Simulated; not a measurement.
# Formation energy of Al_Si in SiC

Al on a Si site (Al_Si) in SiC (P6₃mc), in a supercell of 108 atoms. The energies are r²SCAN results of an electronic-structure code. Formation energies are given with chemical potentials of the pure elements. For Si that is the Si-rich limit. Other conditions shift all charge states alike, by an amount that depends on the compounds of Al too. Each straight piece belongs to one charge state, whose charge is the slope; dots mark the transition levels.

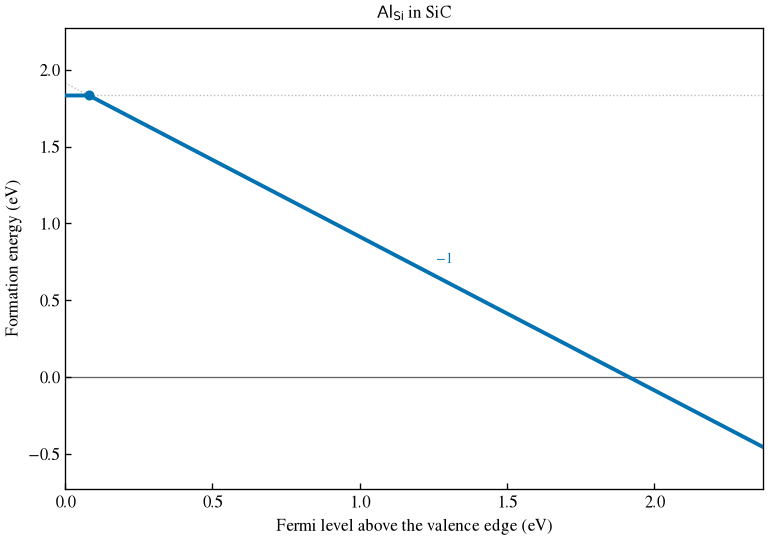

**Which charge state is the lowest with the Fermi level 1.4 eV above the valence edge, and what does the defect cost there?** −1, at 0.51 eV.

**Where is the level ε(0/−1)?** 0.08 eV above the valence edge, which is 2.29 eV below the conduction edge.

**Does it act as a donor or an acceptor when the Fermi level is in the middle of the gap?** As an acceptor: it is negatively charged.

Levels within about 0.2 eV of a band edge can't be told from shallow ones in a cell of 108 atoms. Where a line runs below zero the crystal would take up the defect until the Fermi level has moved. Charge states from +1 to −1 were run. In charge state +1 carriers would sit in a band of the host, so it is left out. Charged states carry corrections for the periodic images and the potential's zero, of up to 0.18 eV. The gap is 2.37 eV in r²SCAN, as a rule still less than the measured one. The chemical potential of Al is that of the pure element; where a compound with the host's elements holds it more firmly, the true limit is lower, which raises all these energies alike and leaves the levels alone.

Values given without a source come from calculations.

Wall times in the study that this comes from, which may hold more runs than are used here, all on 4 threads of Arm Neoverse V1, shared host:

| run | level | formula | atoms | charge | k-mesh | cutoff | runs | wall time |
| --- | --- | --- | --- | --- | --- | --- | --- | --- |
| relaxation of atoms | r2SCAN | AlSi53C54 | 108 | -1 | 1×1×1 | 500 eV | 1 | 2.9 min |
| relaxation of atoms | r2SCAN, spin-polarised | AlSi53C54 | 108 | 0 | 1×1×1 | 500 eV | 1 | 10 min |
| relaxation of atoms | r2SCAN | AlSi53C54 | 108 | +1 | 1×1×1 | 500 eV | 1 | 3.6 min |
| relaxation of atoms | r2SCAN, spin-polarised | AlSi53C54 | 108 | +1 | 1×1×1 | 500 eV | 1 | 9.5 min |
| relaxation of atoms and bands | r2SCAN | SiC | 12 | 0 | 3×3×1 | 500 eV | 1 | 65 s |
| SCF, from a saved state | r2SCAN | AlSi53C54 | 108 | -1 | 2×2×2 | 500 eV | 1 | 3.5 min |
| SCF, from a saved state | r2SCAN, spin-polarised | AlSi53C54 | 108 | 0 | 2×2×2 | 500 eV | 3 | 8.6 to 11 min each |
| SCF and fields at the nuclei, from a saved state | r2SCAN, spin-polarised | AlSi53C54 | 108 | 0 | 2×2×2 | 500 eV | 1 | 9.4 min |
| SCF, from a saved state | r2SCAN | AlSi53C54 | 108 | +1 | 2×2×2 | 500 eV | 1 | 4.1 min |
| SCF and fields at the nuclei, from a saved state | r2SCAN, spin-polarised | AlSi53C54 | 108 | +1 | 2×2×2 | 500 eV | 1 | 8.9 min |
| SCF and bands | r2SCAN | SiC | 12 | 0 | 6×6×2 | 500 eV | 1 | 66 s |
| place-levels (post-processing) | r2SCAN | AlSi53C54 | 108 | 0 | – | – | 1 | 0.64 s |

Each time is that of one step. Some steps read the files of earlier runs, which need not all be listed here.
